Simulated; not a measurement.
The compound is LiVSe2 (P-3m1).

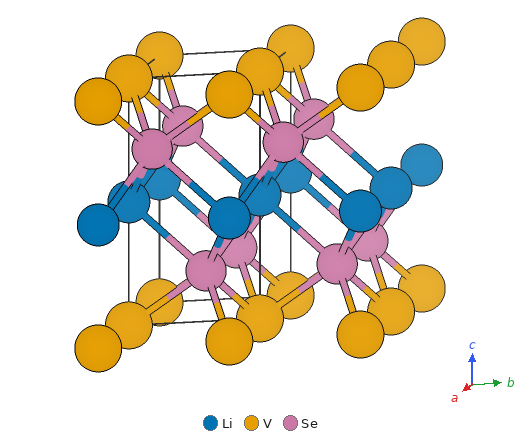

The structure (lithium blue, vanadium orange, selenium pink). Bonds to atoms that aren't drawn are left out. 2×2×1 cells are drawn. Some periodic images of atoms are drawn too.

```
Li V Se
1.0
     2.49907    0.00000   -2.49907
    -2.49907    2.49907    0.00000
     3.72920    3.72920    3.72920
Li V Se
1 1 2
Direct
  0.00000 0.00000 0.50000
  0.00000 0.00000 0.00000
  0.33333 0.66667 0.23327
  0.66667 0.33333 0.76673
```

The cell and positions are those that the Materials Project relaxed with its own functionals (PBE, PBE+U or r2SCAN), kept fixed. PAW set soft_2, made with PBE.

A constrained-RPA run (non-magnetic LDA; V t2g, bands v1 to c2, 6×6×4 mesh, medium accuracy) builds 3 functions on bands 1.9 eV wide, with 2.0 electrons in the window. The bare on-site interaction is 13.7 eV and the bare J 0.46 eV.

Question: What U and J survive the screening?

On the V t2g shell, U = 1.79 eV (13 % of the bare value), U′ = 1.12 eV, J = 0.33 eV.

The parent state is non-magnetic and the interaction static (zero frequency); U depends on the window and the orbitals, so it belongs to this model alone.

Cost of the run (SCF and constrained RPA, LDA, LiVSe2, 4 atoms, k-mesh 12×12×4, cutoff 420 eV, screening k-mesh 6×6×4): 4.5 min of wall time on 4 threads of Arm Neoverse V1, shared host.

[Paths, hosts, dates, memory and timing lines, banners, echoed tables and standing remarks are left out of the program output.]

[Logs are printed without paths, hosts, clocks, repeated set-up lines and the standing remarks that a program may print on its own settings, such as how far it seeks lower states.]

[Runs of the session that timed out or met a known fault of the program may be left out.]

[Hosts, paths, dates, database ids (printed as entryN), source tags and the programs' standing remarks are cut or masked in the printed files.]
